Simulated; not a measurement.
## Single-point calculation of GaAs

The run: single-point calculation of GaAs (F-43m, 2 atoms in the cell). Method and program: DFT, PBE, plane waves, PAW, no spin polarisation.

The structure was made by swapping elements on the sites of another compound; it need not be a known phase.

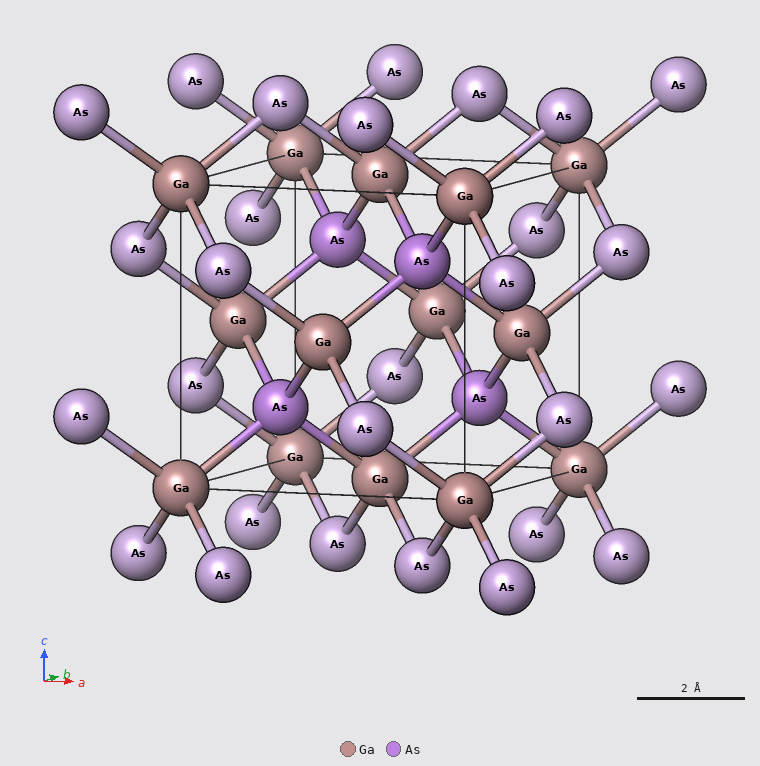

**Figure 1.** The structure (ball-and-stick view of the cell 4 times as large as that of the calculation, set on its symmetry axes, seen slightly off an axis; neighbours outside the cell are drawn fainter). Near neighbours in the crystal (not all of them lie inside the picture): Ga has 4 As at 2.49 Å; As has 4 Ga at 2.49 Å.

## The input
```yaml
crystal:
  lattice:
    - [0.0, 2.8718838856, 2.8718838856]
    - [2.8718838856, 0.0, 2.8718838856]
    - [2.8718838856, 2.8718838856, 0.0]
  atoms:
    - { symbol: Ga, position: [0.0, 0.0, 0.0] }
    - { symbol: As, position: [0.75, 0.75, 0.75] }
basis:
  ecutwfc: 420
  ecutrho_ratio: 4
kpoints:
  mp_grid: { grid: [12, 12, 12] }
hamiltonian:
  xc: pbe
scf:
  occupations: { method: gaussian, width: 0.1 }
output:
  forces: true
  eigenvalues: true
  stress: true
```

Machine: 1 thread of Intel Xeon @ 2.70GHz, 189 GiB of memory available, shared host.

Launched with:
```bash
dft run input.yaml --threads 1 --pin off --max-ram 2560MiB --backend cpu --events-out ev --progress --plain --runs-dir out
```

## Output
```
Engine: dft, x86_64-unknown-linux-gnu
Pseudopotentials: kind: paw
Pseudopotential: Ga, paw, valence charge 13, recommended cutoff 420 eV (normal), Ga.paw
Pseudopotential: As, paw, valence charge 15, recommended cutoff 420 eV (normal), As.paw
Functional definition: PBE
  parameter kappa = 0.804
  parameter beta = 0.06672455060314922
  exchange = pbe_x(kappa = kappa, mu = beta*pi^2/3)
  correlation = pbe_c(beta = beta)
Crystal: 2 atoms, lattice volume = 47.373 Å³
Basis set: ecut = 420 eV, 941 PW (Γ), exchange–correlation on 60×60×60 points (8 copies of the dense FFT grid, shifted against one another)
Bands: 18, of which v1, the nominal top of the filled ones, is band 14 counted from 1 (13 counted from 0)
Symmetry: 24 space group operations
Space group: F-43m (ITA 216), of the structure as read, at distance tolerance 3.6e-5 Å
k-points: 72 of 1728 (time reversal used)
Non-local potential: Ga, projectors of the file, l = 0: 2, l = 1: 2, l = 2: 3, l = 3: 1
Non-local potential: As, projectors of the file, l = 0: 2, l = 1: 2, l = 2: 3, l = 3: 1
PAW form: soft (Blöchl's): semilocal exchange-correlation on the pseudo side does not see the compensation charge
PAW one-centre angular grid: Ga, 590 points (default); XC on 64 Gauss nodes
PAW one-centre angular grid: As, 590 points (default); XC on 64 Gauss nodes
Initial density: superposition of atomic densities (neutral atoms: chi_scale 0, normalization atom), corrected by the library's trained network
Initial wavefunctions: pseudopotential atomic-orbital guess
Functional: x = pbe(κ = 0.804, μ = 0.2195149727645171), c = pbe(β = 0.06672455060314922)
SCF iter   1: F=—  HF=-8639.861856 eV  |F-HF|=—  |Δ(HF+E_count)|=         —  Δρ=1.91e-3  dr2=3.11e-3  ethr=1.77e-3  ⟨swp⟩=5.3  Hψ=6063  notcnv=0
preconditioner: auto → none  [insulator: Δε(μ)=0.157 eV  Ē_g=15.266 eV  σ=0.100 eV  W_gap=0.70  n_scr=14 (ndim 8)  ℏωp=22.9 eV  f_vac=0.103  D(μ)=0.01/eV (n_scr^D=0)  ε∞_Penn≈3.2]
SCF iter   2: F=—  HF=-8639.860702 eV  |F-HF|=—  |Δ(HF+E_count)|=   1.15e-3  Δρ=9.14e-4  dr2=3.96e-4  ethr=1.11e-5  ⟨swp⟩=2.0  Hψ=2520  notcnv=0
SCF iter   3: F=—  HF=-8639.860618 eV  |F-HF|=—  |Δ(HF+E_count)|=   8.43e-5  Δρ=3.02e-4  dr2=5.43e-5  ethr=1.42e-6  ⟨swp⟩=2.0  Hψ=1945  notcnv=0
SCF iter   4: F=—  HF=-8639.860639 eV  |F-HF|=—  |Δ(HF+E_count)|=   2.04e-5  Δρ=1.47e-4  dr2=1.46e-5  ethr=1.94e-7  ⟨swp⟩=2.0  Hψ=1855  notcnv=0
SCF iter   5: F=—  HF=-8639.860646 eV  |F-HF|=—  |Δ(HF+E_count)|=   7.81e-6  Δρ=3.91e-5  dr2=8.15e-7  ethr=5.21e-8  ⟨swp⟩=2.0  Hψ=1585  notcnv=0
SCF iter   6: F=-8639.860647 eV  HF=-8639.860647 eV  |F-HF|=6.63e-9  |Δ(HF+E_count)|=   7.00e-7  Δρ=5.17e-6  dr2=2.13e-8  ethr=3.57e-10  ⟨swp⟩=3.1  Hψ=5613  notcnv=0
SCF 1 converged in 6 iterations: F = -8639.860647 eV  dr2 = 2.13e-8
  greatest PAW one-centre occupation: 0.999 electrons in one spin orbital (limit 2), on the As atom at site 1 (counted from 0), in its partial waves of l = 2
```

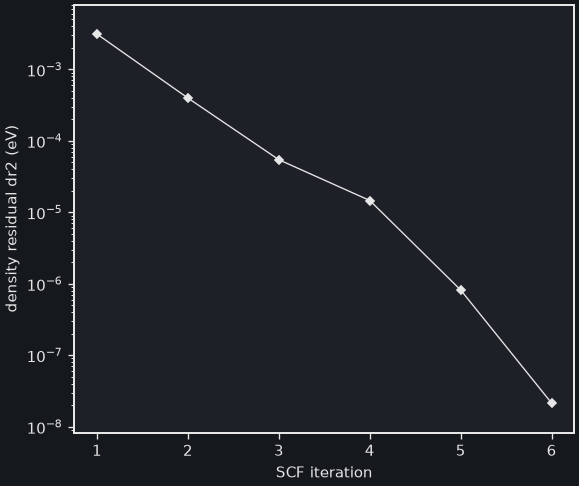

**Figure 2.** Convergence of the self-consistent field: density residual dr2 against the SCF iteration. The residual falls at every step.

```
SCF converged after 6 iterations
Free energy (F): -8639.860647 eV
Harris-Foulkes:  -8639.860647 eV  (|F-HF|=6.63e-9)
Internal energy: -8639.860586 eV  (E = F + TS)
E sigma→0 (E₀):  -8639.860616 eV
Entropy (-TS):   -0.000061 eV (-0.031 meV/atom)
Fermi energy:    7.662633 eV
--- Per-component energies (eV) ---
  E_band       = -327.165074
  E_kinetic    = 218.203824
  E_local      = -3984.133193  (includes V_loc(G=0)·N_el)
  E_nonlocal   = -245.777144
  E_hartree    = 2000.505449
  E_xc         = -147.847884
  E_vxc        = -136.647577  (∫ρ·V_xc dr)
  E_paw        = -3824.402374  (= ΣΔE_a)
  E_vpaw       = -179.828602  (= ΣTr[D̂ρ^β])
  E_aug_tail   = -0.000109  (compensation charges beyond the density's cutoff)
  E_ewald      = -2656.409154
  E_smearing   = -0.000061  (= −TS)
  E_closure    = -0.000000  (closes the sum)
  Σ components = -8639.860647   (vs F -8639.860647, Δ=0.00e0)
--- Forces (eV/Å), atoms counted from 1 ---
  atom   1  Ga    -0.00000000     0.00000000     0.00000000
  atom   2  As     0.00000000     0.00000000    -0.00000000
  max |Σ_I F_I| component: 2.22e-16 eV/Å
--- Stress (GPa, compression-positive) ---
        0.059661       0.000000      -0.000000
        0.000000       0.059661       0.000000
        0.000000       0.000000       0.059661
  P = ⅓ Tr σ = 0.0597 GPa (0.597 kbar)
--- Band table (eV; the first three rows and the last of 72) ---
  k-point 0: bands = ["-27.5351", "-27.5351", "-27.5351", "-27.5270", "-27.5270", "-7.1502", "-7.1502", "-7.1502", "-7.0822", "-7.0822", "-4.8447", "7.5526", "7.5526", "7.5526", "7.7195", "11.2789", "11.2789", "11.2789"]
  k-point 1: bands = ["-27.5351", "-27.5350", "-27.5350", "-27.5270", "-27.5270", "-7.1552", "-7.1488", "-7.1488", "-7.0823", "-7.0823", "-4.7684", "6.2730", "7.4480", "7.4480", "8.6669", "11.4048", "11.4370", "11.4370"]
  k-point 2: bands = ["-27.5350", "-27.5349", "-27.5349", "-27.5269", "-27.5269", "-7.1685", "-7.1451", "-7.1451", "-7.0824", "-7.0824", "-4.5464", "4.8523", "7.1997", "7.1997", "8.9946", "11.7951", "11.7951", "12.0950"]
  k-point 71: bands = ["-27.5348", "-27.5345", "-27.5336", "-27.5271", "-27.5265", "-7.2343", "-7.1235", "-7.1121", "-7.0912", "-7.0789", "-2.5008", "1.1258", "4.2400", "4.4316", "11.9538", "12.2513", "12.8168", "13.5809"]
```

## Results in brief

- outcome: converged
- space group (tolerance 0.01 Å): F-43m (216)
- electrons treated: 28
- free energy: −8639.8606 eV
- Fermi energy: 7.663 eV
- gap on the k-point mesh: 0.17 eV
- pressure: 0.06 GPa
- largest force (length of the vector): under 0.001 eV/Å
- wall time: 4.2 s
- peak memory: 0.4 GiB

## Remarks

Settings chosen away from the usual ones: basis.ecutrho_ratio set to 4.
